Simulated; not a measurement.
# Ga₃O₂: a changed input and its effect

System: Ga₃O₂ (5 atoms in the cell).
Method of run A: DFT, PBE, plane waves, PAW, no spin polarisation.

The structure was made by a generator, so it may or may not be a known phase. Text and figures count atoms from 1; the logs count them from 0 in places.

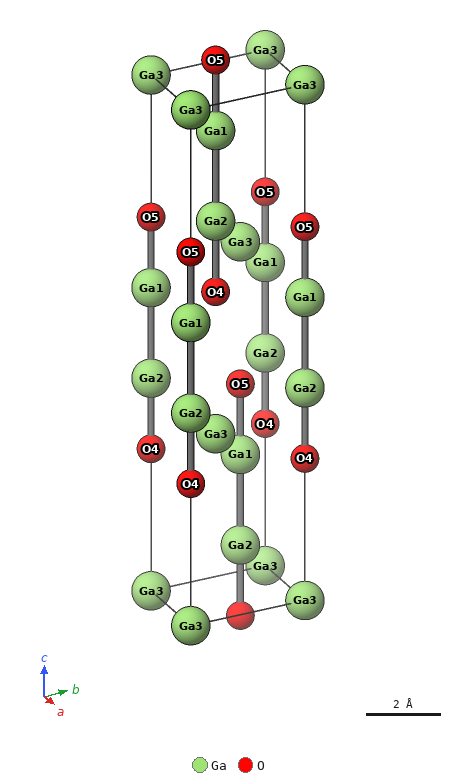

Fig. 1: The structure as given in the input (ball-and-stick view of the cell 3 times as large as that of the calculation, set on its symmetry axes, seen slightly off an axis; atoms are numbered from 1 in the order of the input).

## Input, run A
```yaml
crystal:
  lattice:
    - [2.1731625841, 1.2546760029, 4.8004552214]
    - [-2.1731625841, 1.2546760029, 4.8004552214]
    - [0.0, -2.5093520058, 4.8004552214]
  atoms:
    - { symbol: Ga, position: [0.587740958, 0.587740958, 0.587740958] }
    - { symbol: Ga, position: [0.412259042, 0.412259042, 0.412259042] }
    - { symbol: Ga, position: [0.0, 0.0, 0.0] }
    - { symbol: O, position: [0.2754033725, 0.2754033725, 0.2754033725] }
    - { symbol: O, position: [0.7245966275, 0.7245966275, 0.7245966275] }
basis:
  ecutwfc: 420
kpoints:
  mp_grid: { grid: [12, 12, 12] }
hamiltonian:
  xc: pbe
scf:
  occupations: { method: gaussian, width: 0.1 }
  mixing: { preconditioner: none }
  algorithm: direct_min
output:
  forces: true
  eigenvalues: true
  stress: true
```

Command:
```bash
dft run input.yaml --threads 1 --pin off --max-ram 2560MiB --backend cpu --events-out ev --progress --plain --runs-dir out
```

Hardware: 1 thread of Intel Xeon @ 2.50GHz (Skylake/Cascade Lake), 12 GiB of memory available, shared host.

## Output, shortened to warnings, some set-up lines, iterations and results (run A)
```
Basis set: ecut = 420 eV, 1541 PW (Γ), exchange–correlation on 80×80×80 points (8 copies of the dense FFT grid, shifted against one another)
Symmetry: 12 space group operations
k-points: 189 of 1728
Initial density: superposition of atomic densities (neutral atoms: chi_scale 0, normalization atom), corrected by the library's trained network
[...]
SCF iter   1: F=—  HF=-12480.884404 eV  |F-HF|=—  |Δ(HF+E_count)|=         —  Δρ=5.23e-3  dr2=1.95e-2  ethr=1.77e-3  ⟨swp⟩=5.6  Hψ=23424  notcnv=0
SCF iter   2: F=—  HF=-12480.882354 eV  |F-HF|=—  |Δ(HF+E_count)|=   2.05e-3  Δρ=1.87e-3  dr2=1.77e-3  ethr=3.25e-6  ⟨swp⟩=3.0  Hψ=24745  notcnv=0
SCF iter   3: F=—  HF=-12480.881896 eV  |F-HF|=—  |Δ(HF+E_count)|=   4.59e-4  Δρ=4.44e-4  dr2=1.18e-4  ethr=3.25e-6  ⟨swp⟩=3.0  Hψ=13493  notcnv=0
SCF iter   4: F=—  HF=-12480.881784 eV  |F-HF|=—  |Δ(HF+E_count)|=   1.12e-4  Δρ=2.11e-4  dr2=3.77e-5  ethr=2.32e-7  ⟨swp⟩=3.1  Hψ=12191  notcnv=0
SCF iter   5: F=—  HF=-12480.881777 eV  |F-HF|=—  |Δ(HF+E_count)|=   6.96e-6  Δρ=1.99e-5  dr2=1.97e-7  ethr=7.39e-8  ⟨swp⟩=2.0  Hψ=10733  notcnv=0
SCF iter   6: F=—  HF=-12480.881777 eV  |F-HF|=—  |Δ(HF+E_count)|=   2.31e-7  Δρ=1.41e-5  dr2=7.77e-8  ethr=3.87e-10  ⟨swp⟩=4.0  Hψ=19282  notcnv=0
SCF iter   7: F=-12480.881777 eV  HF=-12480.881777 eV  |F-HF|=1.18e-8  |Δ(HF+E_count)|=   5.43e-8  Δρ=3.03e-6  dr2=4.47e-9  ethr=1.52e-10  ⟨swp⟩=4.0  Hψ=14953  notcnv=0
SCF 1 converged in 7 iterations: F = -12480.881777 eV  dr2 = 4.47e-9
  Residual-converged pass: ⟨swp⟩=3.0  Hψ=11505  notcnv=0  max |occ|·‖R‖ = 6.6e-6 eV (tolerance 6.7e-6 eV)  dr2=4.39e-9  dr2_onsite=8.74e-9  max |Δocc| = 3.6e-9
SCF converged after 7 iterations
Stability not checked: this state was not tested for a lower state beside it, because a direct minimisation reached the state, and no test of it is asked (direct_minimisation; see scf.lower_state_search)
Free energy (F): -12480.881777 eV
Harris-Foulkes:  -12480.881777 eV  (|F-HF|=1.18e-8)
Internal energy: -12480.870302 eV  (E = F + TS)
E sigma→0 (E₀):  -12480.876040 eV
Entropy (-TS):   -0.011475 eV (-2.295 meV/atom)
Fermi energy:    8.015856 eV
--- Per-component energies (eV) ---
  E_band       = -197.110165
  E_kinetic    = 688.280156
  E_local      = -6736.155757  (includes V_loc(G=0)·N_el)
  E_nonlocal   = 1366.622918
  E_hartree    = 3068.176668
  E_xc         = -353.548019
  E_vxc        = -359.784779  (∫ρ·V_xc dr)
  E_paw        = -6274.490016  (= ΣΔE_a)
  E_vpaw       = -1292.427699  (= ΣTr[D̂ρ^β])
  E_aug_tail   = 0.004244  (compensation charges beyond the density's cutoff)
  E_ewald      = -4239.760497
  E_smearing   = -0.011475  (= −TS)
  E_closure    = -0.000000  (closes the sum)
  Σ components = -12480.881777   (vs F -12480.881777, Δ=0.00e0)
--- Forces (eV/Å), atoms counted from 1 ---
  atom   1  Ga     0.00000000     0.00000000    -0.00039354
  atom   2  Ga     0.00000000     0.00000000     0.00039354
  atom   3  Ga    -0.00000000    -0.00000000     0.00000000
  atom   4  O      0.00000000    -0.00000000    -0.00024890
  atom   5  O     -0.00000000     0.00000000     0.00024890
  max |Σ_I F_I| component: 1.85e-17 eV/Å
--- Stress (GPa, compression-positive) ---
       -0.007088       0.000000      -0.000000
        0.000000      -0.007088      -0.000000
        0.000000      -0.000000       0.007278
  P = ⅓ Tr σ = -0.0023 GPa (-0.023 kbar)
```

The input of run B differs as follows (lines with − go, lines with + come):
```diff
-basis:
-  ecutwfc: 420
-  xc: pbe
+  xc: revpbe
-  mixing: { preconditioner: none }
-  algorithm: direct_min
```

Predict how the results change.

The total energies belong to different methods, so their difference says nothing on which is more stable or more accurate. The pressure goes from 0.00 to 1.93 GPa. The largest force goes from 0.000 to 0.097 eV/Å. The functional changes from PBE to revPBE. On the same kind of shared host run B took about 0.34 times as long.

## Output, shortened to warnings, some set-up lines, iterations and results (run B)
```
Basis set: ecut = 420 eV, 1541 PW (Γ), exchange–correlation on 80×80×80 points (8 copies of the dense FFT grid, shifted against one another)
Symmetry: 12 space group operations
k-points: 189 of 1728
Initial density: superposition of atomic densities (neutral atoms: chi_scale 0, normalization atom), corrected by the library's trained network
[...]
SCF iter   1: F=—  HF=-12495.361930 eV  |F-HF|=—  |Δ(HF+E_count)|=         —  Δρ=6.85e-3  dr2=3.77e-2  ethr=1.77e-3  ⟨swp⟩=5.4  Hψ=21485  notcnv=0
SCF iter   2: F=—  HF=-12495.357285 eV  |F-HF|=—  |Δ(HF+E_count)|=   4.64e-3  Δρ=2.54e-3  dr2=3.51e-3  ethr=7.39e-5  ⟨swp⟩=2.0  Hψ=11696  notcnv=0  defer=32
SCF iter   3: F=—  HF=-12495.356430 eV  |F-HF|=—  |Δ(HF+E_count)|=   8.55e-4  Δρ=2.02e-3  dr2=1.61e-3  ethr=6.88e-6  ⟨swp⟩=2.0  Hψ=10497  notcnv=0  defer=32
SCF iter   4: F=—  HF=-12495.354977 eV  |F-HF|=—  |Δ(HF+E_count)|=   1.45e-3  Δρ=7.42e-4  dr2=2.74e-4  ethr=3.16e-6  ⟨swp⟩=2.0  Hψ=9154  notcnv=0  defer=32
SCF iter   5: F=—  HF=-12495.354821 eV  |F-HF|=—  |Δ(HF+E_count)|=   1.56e-4  Δρ=1.52e-4  dr2=1.26e-5  ethr=5.38e-7  ⟨swp⟩=2.0  Hψ=10168  notcnv=0  defer=32
SCF iter   6: F=—  HF=-12495.354818 eV  |F-HF|=—  |Δ(HF+E_count)|=   3.19e-6  Δρ=2.68e-5  dr2=5.99e-7  ethr=2.47e-8  ⟨swp⟩=2.0  Hψ=10093  notcnv=0  defer=32
SCF iter   7: F=-12495.354818 eV  HF=-12495.354818 eV  |F-HF|=5.23e-8  |Δ(HF+E_count)|=   3.02e-8  Δρ=9.94e-6  dr2=5.43e-8  ethr=1.96e-10  ⟨swp⟩=9.0  Hψ=28726  notcnv=0
SCF 1 converged in 7 iterations: F = -12495.354818 eV  dr2 = 5.43e-8
SCF converged after 7 iterations
Free energy (F): -12495.354818 eV
Harris-Foulkes:  -12495.354818 eV  (|F-HF|=5.23e-8)
Internal energy: -12495.343289 eV  (E = F + TS)
E sigma→0 (E₀):  -12495.349053 eV
Entropy (-TS):   -0.011529 eV (-2.306 meV/atom)
Fermi energy:    8.149520 eV
--- Per-component energies (eV) ---
  E_band       = -191.894812
  E_kinetic    = 688.609058
  E_local      = -6736.293755  (includes V_loc(G=0)·N_el)
  E_nonlocal   = 1365.264774
  E_hartree    = 3069.898737
  E_xc         = -354.207495
  E_vxc        = -359.607184  (∫ρ·V_xc dr)
  E_paw        = -6288.559276  (= ΣΔE_a)
  E_vpaw       = -1289.664133  (= ΣTr[D̂ρ^β])
  E_aug_tail   = 0.004218  (compensation charges beyond the density's cutoff)
  E_ewald      = -4239.760497
  E_core_change = -0.299054  (= ΣΔE_core)
  E_smearing   = -0.011529  (= −TS)
  E_closure    = -0.000000  (closes the sum)
  Σ components = -12495.354818   (vs F -12495.354818, Δ=0.00e0)
--- Forces (eV/Å), atoms counted from 1 ---
  atom   1  Ga     0.00000000     0.00000000    -0.06841706
  atom   2  Ga     0.00000000     0.00000000     0.06841706
  atom   3  Ga    -0.00000000     0.00000000     0.00000000
  atom   4  O      0.00000000     0.00000000    -0.09703588
  atom   5  O      0.00000000    -0.00000000     0.09703588
  max |Σ_I F_I| component: 2.78e-17 eV/Å
--- Stress (GPa, compression-positive) ---
        1.907546       0.000000      -0.000000
        0.000000       1.907546      -0.000000
       -0.000000      -0.000000       1.960716
  P = ⅓ Tr σ = 1.9253 GPa (19.253 kbar)
```

## The two runs side by side

```tsv
quantity	run A	run B
outcome	converged	converged
free energy per atom (eV)	−2496.1764	−2499.0710
energy per atom, smearing taken to zero (eV)	−2496.1752	−2499.0698
gap on the mesh (eV)	0.00	0.00
pressure (GPa)	0.00	1.93
largest force (eV/Å)	0.000	0.097
irreducible k-points	189	189
plane waves at Γ	1541	1541
SCF iterations	–	7
wall time (shared host)	1.8 min	36 s
```

For both runs: The cell holds an odd number of electrons but the run has no spin polarisation, so it comes out as a metal.
